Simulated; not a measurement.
# Angle-resolved view of monolayer BaHI, part 2 of 4

Wanted: the bands by layer, the work function or ionisation potential, and valence spectra of monolayer BaHI. Spin–orbit coupling is left out of the bands unless a step names it.

DFT, LDA, plane-wave PAW, default files, scalar-relativistic.

So far, gap on the k-mesh (eV): step 2 (the crystal that the slab is cut from) 2.17.

**3. Relaxation**

System of this step: BaHI. The cell holds 6 atoms: 2 I, 2 Ba and 2 H. Cell: a = 4.828 Å, b = 4.828 Å, c = 20.035 Å, α = 90.0°, β = 90.0°, γ = 90.0°. It derives from BaHI. How the cell was made: sheets cut from a layered crystal; 1 sheet. Regions: L1, 1 atom (1 I); L2, 1 atom (1 Ba); L3, 2 atoms (2 H); in, 1 atom (1 Ba); rest, 1 atom (1 I). Vacuum lies along c.

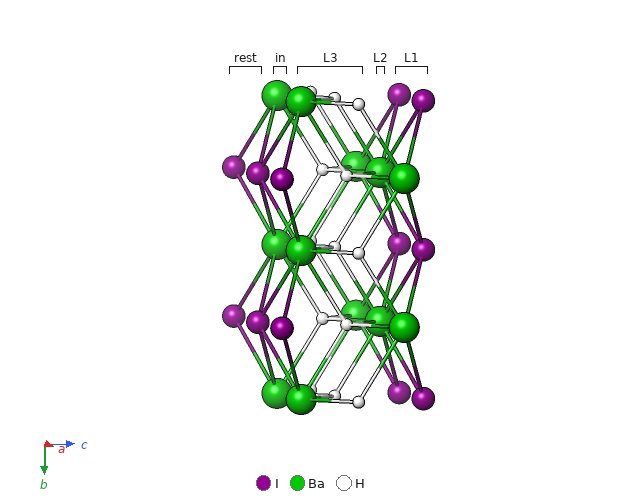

The cell of this step (iodine purple, barium green, hydrogen white). 2×2×1 cells are drawn. Some periodic images of atoms are drawn too.

Levels and vacuum steps follow bond lengths, so the atoms are relaxed first. A dispersion term is on. Its parameters are those fitted for PBE, a rough choice beside LDA, which binds strongly by itself.

Input file input.yaml:

```yaml
crystal:
  lattice:
    - [4.828, 0.0, 0.0]
    - [0.0, 4.828, 0.0]
    - [0.0, 0.0, 20.03488]
  atoms:
    - { symbol: I, position: [0.5, 0.0, 0.625652861] }
    - { symbol: Ba, position: [0.0, 0.5, 0.574606386] }
    - { symbol: H, position: [0.5, 0.5, 0.5] }
    - { symbol: H, position: [0.0, 0.0, 0.5] }
    - { symbol: Ba, position: [0.5, 0.0, 0.425393614] }
    - { symbol: I, position: [0.0, 0.5, 0.374347139] }
kpoints:
  mp_grid: { grid: [6, 6, 1] }
scf:
  occupations: { method: fermi_dirac, width: 0.02 }
  n_extra_bands: 8
hamiltonian:
  xc: lda
  pseudopotentials: { kind: paw }
  dispersion: d3bj
output:
  forces: true
  write_potential: true
  volumetric_format: []
relax:
  f_tol: 0.03
  max_steps: 45
```

Launch:

```sh
$ dft run input.yaml --threads 2 --pin off --max-ram 4096MiB --backend cpu --events-out ev --progress --plain --runs-dir out
```

Numbers of over 12 decimals in the logs are rounded to 6 here.

Output:

```text
Warning: the engine holds no damping parameters fitted to this dispersion correction and functional, so the run takes those fitted to pbe (hamiltonian.dispersion, under Limitations)
[...]
Crystal: 6 atoms, lattice volume = 467.005 Å³
Basis set: ecut = 420 eV, 9087 PW (Γ)
Bands: 36, of which v1, the nominal top of the filled ones, is band 28 counted from 1 (27 counted from 0)
Symmetry: 16 space group operations
[...]
k-points: 10 of 36
[...]
SCF iter   1: F=—  HF=-26309.780396 eV  |F-HF|=—  |Δ(HF+E_count)|=         —  Δρ=4.03e-3  dr2=6.97e-2  ethr=1.77e-3  ⟨swp⟩=17.5  Hψ=2727  notcnv=0  defer=1
[...]
SCF iter   6: F=-26309.761290 eV  HF=-26309.761290 eV  |F-HF|=1.31e-7  |Δ(HF+E_count)|=   7.33e-7  Δρ=4.36e-6  dr2=4.96e-8  ethr=1.82e-9  ⟨swp⟩=8.2  Hψ=2800  notcnv=0
SCF 1 converged in 6 iterations: F = -26309.761290 eV  dr2 = 4.96e-8
[...]
relax step   1: F+E_penalty+E_count = -26309.76128998 eV  Δ(F+E_penalty+E_count) = +0.000e0 eV  max|allowed force component| = 9.468e-1 eV/Å  Δτ_max = 0.0000 Å  (6 SCF iters, dr2 threshold 2.25e-5 eV, accepted)
[...]
iter 1 solved again at ethr=5.52e-5 eV; its pass at ethr=3.10e-3 eV (dr2=3.09e-2 eV) is discarded
[...]
SCF iter   5: F=-26310.025411 eV  HF=-26310.025408 eV  |F-HF|=2.96e-6  |Δ(HF+E_count)|=   4.06e-5  Δρ=1.86e-5  dr2=2.11e-6  ethr=9.04e-8  ⟨swp⟩=11.6  Hψ=3419  notcnv=0
SCF 2 converged in 5 iterations: F = -26310.025411 eV  dr2 = 2.11e-6
relax step   2: F+E_penalty+E_count = -26310.02541122 eV  Δ(F+E_penalty+E_count) = -2.641e-1 eV  max|allowed force component| = 3.928e-1 eV/Å  Δτ_max = 0.1952 Å  (5 SCF iters, dr2 threshold 5.60e-5 eV, accepted)
SCF iter   1: F=—  HF=-26310.136805 eV  |F-HF|=—  |Δ(HF+E_count)|=         —  Δρ=2.79e-3  dr2=1.09e-1  ethr=7.46e-4  ⟨swp⟩=6.9  Hψ=1439  notcnv=0  defer=10
[...]
SCF iter   6: F=-26310.124955 eV  HF=-26310.124955 eV  |F-HF|=1.56e-7  |Δ(HF+E_count)|=   9.85e-6  Δρ=7.19e-6  dr2=2.65e-7  ethr=1.72e-8  ⟨swp⟩=11.0  Hψ=3304  notcnv=0
SCF 3 converged in 6 iterations: F = -26310.124955 eV  dr2 = 2.65e-7
relax step   3: F+E_penalty+E_count = -26310.12495503 eV  Δ(F+E_penalty+E_count) = -9.954e-2 eV  max|allowed force component| = 1.295e-1 eV/Å  Δτ_max = 0.1822 Å  (6 SCF iters, dr2 threshold 9.64e-6 eV, accepted)
[...]
relax step   4: F+E_penalty+E_count = -26310.13259553 eV  Δ(F+E_penalty+E_count) = -7.640e-3 eV  max|allowed force component| = 1.024e-2 eV/Å  Δτ_max = 0.0340 Å  (5 SCF iters, dr2 threshold 1.82e-6 eV, accepted)
[...]
SCF iter   2: F=-26310.132596 eV  HF=-26310.132596 eV  |F-HF|=2.12e-8  |Δ(HF+E_count)|=   3.59e-8  Δρ=1.47e-6  dr2=1.46e-8  ethr=9.08e-11  ⟨swp⟩=8.6  Hψ=2154  notcnv=0
SCF 5 converged in 2 iterations: F = -26310.132596 eV  dr2 = 1.46e-8
relax step   5: F+E_penalty+E_count = -26310.13259554 eV  Δ(F+E_penalty+E_count) = -8.586e-9 eV  max|allowed force component| = 1.021e-2 eV/Å  Δτ_max = 0.0000 Å  (2 SCF iters, accepted)
NSCF: frozen V_eff on 10 k-points
the band table was solved once a step of the walk had ended and its energy, with any forces and stress, was formed, with the checks that follow a solve (2235 applications of the Hamiltonian). They found nothing against the state; the energy, forces and stress were not computed again (output.eigenvalues in the input reference)
WARN: The output density's exchange-correlation potential varies sharply where the density is thin. Do not read a vacuum level from v_tot or v_xc, or from such a field of the output density. On a cell that repeats whose density bears no net charge and no dipole along the vacuum's axis use v_es (v_loc + v_h of the components); under efield.dipole_correction with no amplitude use v_es + v_field, which holds any externa [...]
SCF converged after 2 iterations
Free energy (F): -26310.132596 eV
[...]
Internal energy: -26310.132596 eV  (E = F + TS)
E sigma→0 (E₀):  -26310.132596 eV
Fermi energy:    0.346306 eV
[...]
--- Forces (eV/Å), atoms counted from 1 ---
  atom   1  I      0.00000000     0.00000000    -0.01021061
  atom   2  Ba    -0.00000000     0.00000000     0.00696026
  atom   3  H      0.00000000     0.00000000     0.00000000
  atom   4  H      0.00000000     0.00000000     0.00000000
  atom   5  Ba    -0.00000000     0.00000000    -0.00696026
  atom   6  I      0.00000000     0.00000000     0.01021061
  max |Σ_I F_I| component: 1.73e-18 eV/Å
--- Band table (eV; the first three rows and the last of 10) ---
  k-point 0: bands = [... 24 lower, -2.6580, -2.5072, -2.5072, -1.4642, 1.9147, 2.4890, 2.4890, 2.5063, ... 4 higher]
  k-point 1: bands = [... 24 lower, -2.7296, -2.5791, -2.4318, -1.3037, 2.0716, 2.2212, 2.2985, 2.7258, ... 4 higher]
  k-point 2: bands = [... 24 lower, -2.8471, -2.7406, -2.0557, -1.3047, 2.1852, 2.2762, 2.5295, 3.1600, ... 4 higher]
  k-point 9: bands = [... 24 lower, -2.9037, -2.9037, -1.9336, -1.9336, 2.7832, 2.7832, 3.7446, 3.7446, ... 4 higher]
--- Relaxed structure (5 steps of the walk, 5 accepted, 0 SCFs on fresh bases) ---
  F+E_penalty+E_count = -26310.13259554 eV   max|allowed force component| = 1.021e-2 eV/Å
  atoms:
    - { symbol: I, position: [0.5, 0, 0.617675] }
    - { symbol: Ba, position: [0, 0.5, 0.557184] }
    - { symbol: H, position: [0.5, 0.5, 0.5] }
    - { symbol: H, position: [0, 0, 0.5] }
    - { symbol: Ba, position: [0.5, 0.0, 0.442816] }
    - { symbol: I, position: [0, 0.5, 0.382325] }
```

It took 20 s on 2 threads of Arm Neoverse V2, shared host; peak memory 0.65 GiB; 39 s of CPU time.

Relaxation path:

| step | energy less that of the first step (eV) | largest force component (eV/Å) |
| --- | --- | --- |
| 1 | 0.0000 | 0.9468 |
| 2 | -0.2641 | 0.3928 |
| 3 | -0.3637 | 0.1295 |
| 4 | -0.3713 | 0.0102 |
| 5 | -0.3713 | 0.0102 |

The run keeps the 16 symmetry operations that it works with, so distortions that break them were not tested.

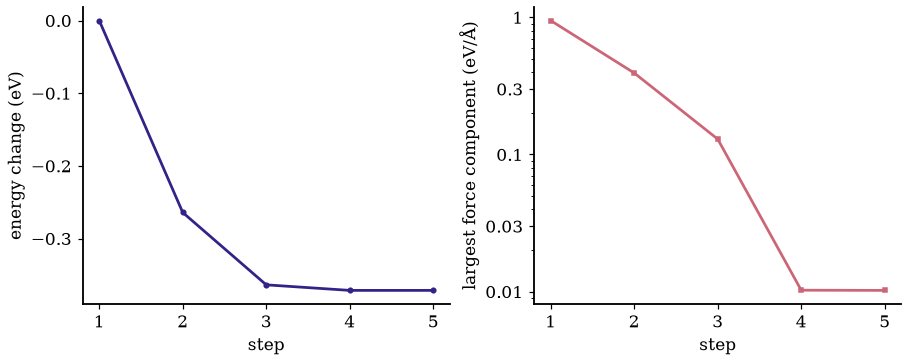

Energy and largest force along the relaxation.

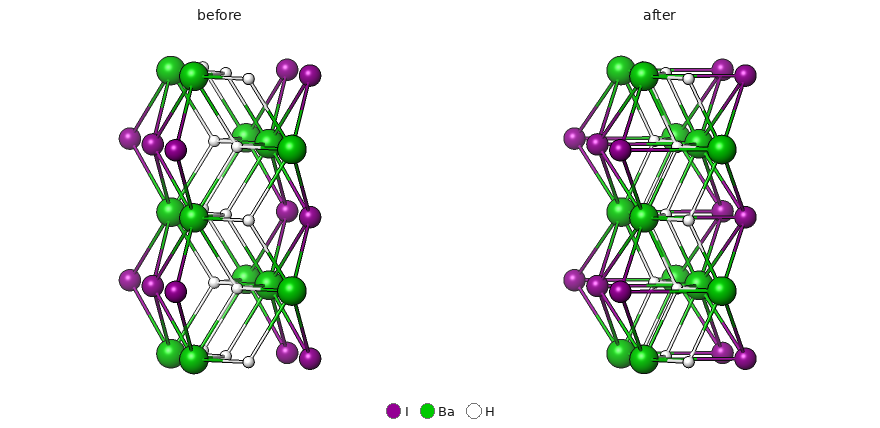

The structure before and after the relaxation, drawn at the same scale.

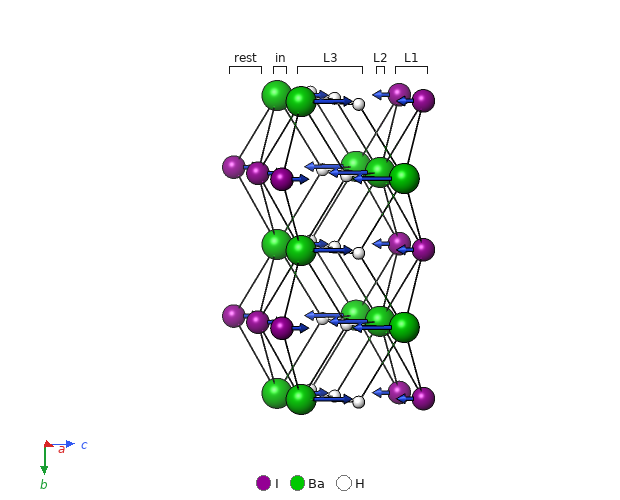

Displacements in the relaxation, exaggerated; the longest in the cell stands for 0.35 Å. 2×2×1 cells are drawn. Some periodic images of atoms are drawn too.

The atoms that moved most (Å):

| atom | dx | dy | dz | length |
| --- | --- | --- | --- | --- |
| Ba5 | 0.000 | 0.000 | 0.349 | 0.349 |
| Ba2 | 0.000 | 0.000 | -0.349 | 0.349 |
| I1 | 0.000 | 0.000 | -0.160 | 0.160 |
| I6 | 0.000 | 0.000 | 0.160 | 0.160 |

Final coordinates:

```xyz
6
Lattice="4.8280 0.0000 0.0000 0.0000 4.8280 0.0000 0.0000 0.0000 20.0349" Properties=species:S:1:pos:R:3
I     2.4140    0.0000   12.3751
Ba    0.0000    2.4140   11.1631
H     2.4140    2.4140   10.0174
H     0.0000    0.0000   10.0174
Ba    2.4140    0.0000    8.8718
I     0.0000    2.4140    7.6598
```

This step gave:

| Quantity | Value |
| --- | --- |
| free energy | -26310.1326 eV |
| Fermi energy | 0.3463 eV |
| gap on the k-mesh | 3.167 eV |
| ionisation potential, upper face | 5.567 eV |
| upper vacuum level less the lowest empty level (Kohn–Sham affinity) | 2.400 eV |
| ionisation potential, lower face | 5.567 eV |

The relaxation ends 62 meV an atom lower, with a largest force component of 0.010 eV/Å.

[end of part 2 of 4]

[Logs are printed without paths, hosts, clocks, repeated set-up lines and the standing remarks that a program may print on its own settings, such as how far it seeks lower states.]

[Hosts, paths, dates, database ids (printed as entryN), source tags and the programs' standing remarks are cut or masked in the printed files.]

[Maps of the electrostatic potential energy from the program leave out the sawtooth potential of an applied field or a dipole correction, so their vacuum need not be flat; work functions include it.]
